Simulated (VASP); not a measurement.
# Mg on the Ga site in GaN, part 4 of 9

Wanted: what Mg on the Ga site costs in GaN and how the lattice relaxes round it. The start is a cell from a database of measured crystal structures.

VASP 6.6.1, plane waves and PAW; the level of theory is named at each step.

So far. Step 2 (Relaxing the host crystal): The run ended after 5 ionic steps, 0.043 eV below its first step, once forces and stress met EDIFFG = -0.02.

The database entry behind the starting cell differs from later determinations by our own check (about 0.3 % short, ideal inner coordinate), so it need not match the best structure at ambient conditions.

## (4) The supercell without the defect

Level of this step: PBEsol; plane waves and PAW (Ga, N) (VASP).

System of this step: GaN. The cell holds 300 atoms: 150 Ga and 150 N. Cell: a = 16.087 Å, b = 16.087 Å, c = 15.705 Å, α = 90.0°, β = 90.0°, γ = 120.0°. It derives from GaN.

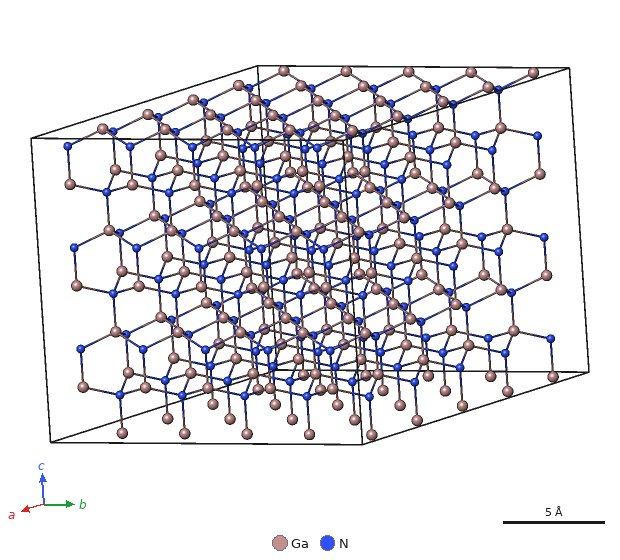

The cell of this step (gallium pink, nitrogen blue). Some periodic images of atoms are drawn too.

The same cell, mesh and cutoff without the defect give the energy to subtract and, in a gapped host, the band edges to count from, so that most errors cancel.

File INCAR:

```
SYSTEM = GaN
PREC = Normal
ENCUT = 400
EDIFF = 1E-05
NELM = 120
ISMEAR = 0
SIGMA = 0.05
LREAL = Auto
ALGO = Fast
GGA = PS
NBANDS = 810
LORBIT = 11
LWAVE = .FALSE.
LCHARG = .FALSE.
```

File POSCAR:

```
GaN
1.0
   16.0871837305      0.0000000000      0.0000000000
   -8.0435918650     13.9319097855      0.0000000000
    0.0000000000      0.0000000000     15.7045823292
Ga N
150 150
Direct
    0.1333333333      0.0666666667      0.1663880761
    0.1333333333      0.0666666667      0.4997214094
    0.1333333333      0.0666666667      0.8330547427
    0.1333333333      0.2666666667      0.1663880761
    0.1333333333      0.2666666667      0.4997214094
    0.1333333333      0.2666666667      0.8330547427
    0.1333333333      0.4666666667      0.1663880761
    0.1333333333      0.4666666667      0.4997214094
    0.1333333333      0.4666666667      0.8330547427
    0.1333333333      0.6666666667      0.1663880761
    0.1333333333      0.6666666667      0.4997214094
    0.1333333333      0.6666666667      0.8330547427
    0.1333333333      0.8666666667      0.1663880761
    0.1333333333      0.8666666667      0.4997214094
    0.1333333333      0.8666666667      0.8330547427
    0.3333333333      0.0666666667      0.1663880761
    0.3333333333      0.0666666667      0.4997214094
    0.3333333333      0.0666666667      0.8330547427
    0.3333333333      0.2666666667      0.1663880761
    0.3333333333      0.2666666667      0.4997214094
    0.3333333333      0.2666666667      0.8330547427
    0.3333333333      0.4666666667      0.1663880761
    0.3333333333      0.4666666667      0.4997214094
    0.3333333333      0.4666666667      0.8330547427
    0.3333333333      0.6666666667      0.1663880761
    0.3333333333      0.6666666667      0.4997214094
    0.3333333333      0.6666666667      0.8330547427
    0.3333333333      0.8666666667      0.1663880761
    0.3333333333      0.8666666667      0.4997214094
    0.3333333333      0.8666666667      0.8330547427
[... 264 atom lines left out ...]
    0.8666666667      0.7333333333      0.1252785906
    0.8666666667      0.7333333333      0.4586119239
    0.8666666667      0.7333333333      0.7919452573
    0.8666666667      0.9333333333      0.1252785906
    0.8666666667      0.9333333333      0.4586119239
    0.8666666667      0.9333333333      0.7919452573
```

File KPOINTS:

```
Automatic mesh
0
Gamma
1 1 1
0 0 0
```

Potentials, in the order of the species: Ga and N (PBE family, release 64).

Run with:

```
$ export OMP_NUM_THREADS=5
$ mpirun -np 1 vasp_gam
```

The program printed:

```text
[banner, memory and clock lines left out]
running    1 mpi-ranks, on    1 nodes
 distrk:  each k-point on    1 cores,    1 groups
 distr:  one band on    1 cores,    1 groups
 Offloading initialized ...    1 GPUs detected
 POSCAR found type information on POSCAR GaN
 POSCAR found :  2 types and     300 ions
 [... a notice as in an earlier step ...]

 LDA part: xc-table for (Slater+PW92), standard interpolation
 POSCAR, INCAR and KPOINTS ok, starting setup
 FFT: planning ... GRIDC
 FFT: planning ... GRID_SOFT
 FFT: planning ... GRID
 WAVECAR not read
 entering main loop
       N       E                     dE             d eps       ncg     rms          rms(c)
DAV:   1     0.810255810790E+04    0.81026E+04   -0.53746E+05  1628   0.115E+03
DAV:   2    -0.125679354556E+04   -0.93594E+04   -0.88286E+04  2006   0.281E+02
DAV:   3    -0.220675430001E+04   -0.94996E+03   -0.93640E+03  2000   0.928E+01
DAV:   4    -0.223489643696E+04   -0.28142E+02   -0.27934E+02  2104   0.163E+01
DAV:   5    -0.223567460927E+04   -0.77817E+00   -0.77670E+00  2136   0.242E+00    0.107E+02
RMM:   6    -0.195710331465E+04    0.27857E+03   -0.10188E+03  1725   0.250E+01    0.447E+01
RMM:   7    -0.196366498334E+04   -0.65617E+01   -0.18657E+02  1956   0.109E+01    0.255E+01
RMM:   8    -0.195919344864E+04    0.44715E+01   -0.16427E+01  1872   0.399E+00    0.448E+00
RMM:   9    -0.195916923858E+04    0.24210E-01   -0.39532E+00  2136   0.145E+00    0.185E+00
RMM:  10    -0.195922258429E+04   -0.53346E-01   -0.11055E+00  2045   0.847E-01    0.119E+00
RMM:  11    -0.195923121311E+04   -0.86288E-02   -0.28427E-01  1997   0.527E-01    0.623E-01
RMM:  12    -0.195922031957E+04    0.10894E-01   -0.93810E-02  2080   0.247E-01    0.116E-01
RMM:  13    -0.195922189515E+04   -0.15756E-02   -0.19260E-02  2234   0.101E-01    0.111E-01
RMM:  14    -0.195922163370E+04    0.26145E-03   -0.32708E-03  2030   0.504E-02    0.336E-02
RMM:  15    -0.195922167759E+04   -0.43891E-04   -0.47764E-04  2124   0.207E-02    0.375E-02
RMM:  16    -0.195922167194E+04    0.56490E-05   -0.87806E-05  1844   0.795E-03
   1 F= -.19592217E+04 E0= -.19592217E+04  d E =-.506691E-15
```

It took 91 s on 1 × NVIDIA H100 80GB HBM3, 81559 MiB with 1 MPI rank of AMD EPYC 7R13 (Zen 3), card shared with another run, shared host; peak memory 2.6 GiB.

Parts of OUTCAR (step 4):

```text
  LATTYP: Found a hexagonal cell.
 ALAT       =    16.0871837305
 C/A-ratio  =     0.9762170056

 Found      1 irreducible k-points:

   k-points           NKPTS =      1   k-points in BZ     NKDIM =      1   number of bands    NBANDS=    810

   dimension x,y,z NGX =    80 NGY =   80 NGZ =   80
   dimension x,y,z NGXF=   160 NGYF=  160 NGZF=  160

   ENCUT  =  400.0 eV  29.40 Ry    5.42 a.u.  26.23 26.23 25.61*2*pi/ulx,y,z

   NELECT =    1200.0000    total number of electrons

 E-fermi :   2.9259

 k-point     1 :       0.0000    0.0000    0.0000
  band No.  band energies     occupation
    ...
    596       2.3804      2.00000
    597       2.3805      2.00000
    598       2.6142      2.00000
    599       2.6412      2.00000
    600       2.6418      2.00000
    601       4.3847      0.00000
    602       6.0886      0.00000
    603       6.0887      0.00000
    604       6.2976      0.00000
    605       6.2976      0.00000
    ...

  Total      -62.5025736    -62.5025736    -60.6999427     -0.0000000     -0.0000000      0.0000000
  in kB      -28.4505991    -28.4505991    -27.6300581     -0.0000000     -0.0000000      0.0000000
  external PRESSURE =     -28.1770854 kB  Pullay stress =       0.0000000 kB

  energy-cutoff  :      400.00
  volume of cell :     3519.79
      direct lattice vectors                 reciprocal lattice vectors
    16.087183731  0.000000000  0.000000000     0.062161284  0.035888834 -0.000000000
    -8.043591865 13.931909786  0.000000000     0.000000000  0.071777668  0.000000000
     0.000000000  0.000000000 15.704582329     0.000000000 -0.000000000  0.063675683

 POSITION                                       TOTAL-FORCE (eV/Angst)
 -----------------------------------------------------------------------------------
      1.60872      0.92879      2.61306        -0.000000     -0.000000     -0.020577
      1.60872      0.92879      7.84792         0.000000      0.000000     -0.020577
      1.60872      0.92879     13.08278        -0.000000      0.000000     -0.020577
     -0.00000      3.71518      2.61306         0.000000      0.000000     -0.020577
     -0.00000      3.71518      7.84792         0.000000      0.000000     -0.020577
     -0.00000      3.71518     13.08278        -0.000000      0.000000     -0.020577
     -1.60872      6.50156      2.61306        -0.000000     -0.000000     -0.020577
     -1.60872      6.50156      7.84792         0.000000      0.000000     -0.020577
     -1.60872      6.50156     13.08278         0.000000      0.000000     -0.020577
     -3.21744      9.28794      2.61306        -0.000000     -0.000000     -0.020577
     -3.21744      9.28794      7.84792        -0.000000     -0.000000     -0.020577
     -3.21744      9.28794     13.08278        -0.000000      0.000000     -0.020577
     -4.82616     12.07432      2.61306        -0.000000      0.000000     -0.020577
     -4.82616     12.07432      7.84792        -0.000000      0.000000     -0.020577
     -4.82616     12.07432     13.08278         0.000000      0.000000     -0.020577
      4.82616      0.92879      2.61306        -0.000000      0.000000     -0.020577
      4.82616      0.92879      7.84792         0.000000      0.000000     -0.020577
      4.82616      0.92879     13.08278        -0.000000      0.000000     -0.020577
      3.21744      3.71518      2.61306         0.000000      0.000000     -0.020577
      3.21744      3.71518      7.84792        -0.000000      0.000000     -0.020577
      3.21744      3.71518     13.08278        -0.000000      0.000000     -0.020577
      1.60872      6.50156      2.61306        -0.000000     -0.000000     -0.020577
      1.60872      6.50156      7.84792         0.000000      0.000000     -0.020577
      1.60872      6.50156     13.08278         0.000000      0.000000     -0.020577
     -0.00000      9.28794      2.61306        -0.000000      0.000000     -0.020577
     -0.00000      9.28794      7.84792         0.000000      0.000000     -0.020577
     -0.00000      9.28794     13.08278         0.000000      0.000000     -0.020577
     -1.60872     12.07432      2.61306        -0.000000      0.000000     -0.020577
     -1.60872     12.07432      7.84792        -0.000000      0.000000     -0.020577
     -1.60872     12.07432     13.08278        -0.000000      0.000000     -0.020577
      8.04359      0.92879      2.61306        -0.000000      0.000000     -0.020577
      8.04359      0.92879      7.84792         0.000000      0.000000     -0.020577
      8.04359      0.92879     13.08278        -0.000000      0.000000     -0.020577
      6.43487      3.71518      2.61306         0.000000      0.000000     -0.020577
      6.43487      3.71518      7.84792         0.000000      0.000000     -0.020577
      6.43487      3.71518     13.08278        -0.000000      0.000000     -0.020577
      4.82616      6.50156      2.61306        -0.000000     -0.000000     -0.020577
      4.82616      6.50156      7.84792         0.000000      0.000000     -0.020577
[...]
-----------------------------------------------------------------------------------
    total drift:                                0.001779      0.003070     -0.861364

  FREE ENERGIE OF THE ION-ELECTRON SYSTEM (eV)
  ---------------------------------------------------
  free  energy   TOTEN  =     -1959.2216719391 eV

  energy  without entropy=    -1959.2216719391  energy(sigma->0) =    -1959.22167194

 total charge
# of ion       s       p       d       tot
------------------------------------------
    1        1.016   1.407   0.375   2.798
    2        1.016   1.407   0.375   2.798
    3        1.016   1.407   0.375   2.798
    4        1.016   1.407   0.375   2.798
    5        1.016   1.407   0.375   2.798
    6        1.016   1.407   0.375   2.798
    7        1.016   1.407   0.375   2.798
    8        1.016   1.407   0.375   2.798
    9        1.016   1.407   0.375   2.798
   10        1.016   1.407   0.375   2.798
   11        1.016   1.407   0.375   2.798
   12        1.016   1.407   0.375   2.798
   13        1.016   1.407   0.375   2.798
   14        1.016   1.407   0.375   2.798
   15        1.016   1.407   0.375   2.798
   16        1.016   1.407   0.375   2.798
   17        1.016   1.407   0.375   2.798
   18        1.016   1.407   0.375   2.798
   19        1.016   1.407   0.375   2.798
   20        1.016   1.407   0.375   2.798
   21        1.016   1.407   0.375   2.798
   22        1.016   1.407   0.375   2.798
   23        1.016   1.407   0.375   2.798
   24        1.016   1.407   0.375   2.798
   25        1.016   1.407   0.375   2.798
   26        1.016   1.407   0.375   2.798
   27        1.016   1.407   0.375   2.798
   28        1.016   1.407   0.375   2.798
   29        1.016   1.407   0.375   2.798
   30        1.016   1.407   0.375   2.798
   31        1.016   1.407   0.375   2.798
   32        1.016   1.407   0.375   2.798
   33        1.016   1.407   0.375   2.798
   34        1.016   1.407   0.375   2.798
   35        1.016   1.407   0.375   2.798
   36        1.016   1.407   0.375   2.798
   37        1.016   1.407   0.375   2.798
[...]
--------------------------------------------------
tot        337.281 576.754  56.269 970.304

[... 2 parts as in an earlier step ...]

[... 3 further parts left out ...]
```

Numbers from this step:

* electronic cycles: 16
* electrons: 1200
* free energy (TOTEN): -1959.2217 eV
* Fermi energy: 2.926 eV
* gap on the k-mesh: 1.743 eV

No direct gap is given, since this cell folds other wave vectors onto the zone centre.

At this cutoff and mesh the cell shows a pressure of -2.8 GPa, where the relaxation had removed it: an error of the smaller basis, which host and defect cells share.

The perfect cell has a gap of 1.74 eV on this mesh, with its valence-band top at 2.642 eV, and charged states follow.

[end of part 4 of 9]

[Lines on the potential files, build, host, timing and source positions are cut from VASP's logs without a mark.]

[Logs are printed without paths, hosts, clocks, repeated set-up lines and the standing remarks that a program may print on its own settings, such as how far it seeks lower states.]

[Hosts, paths, dates, database ids (printed as entryN), source tags and the programs' standing remarks are cut or masked in the printed files.]

[Runs that stopped without an error message from VASP are left out.]

[In band tables of VASP the shares of atoms and orbitals are scaled to a sum of 1 inside the atoms' spheres.]
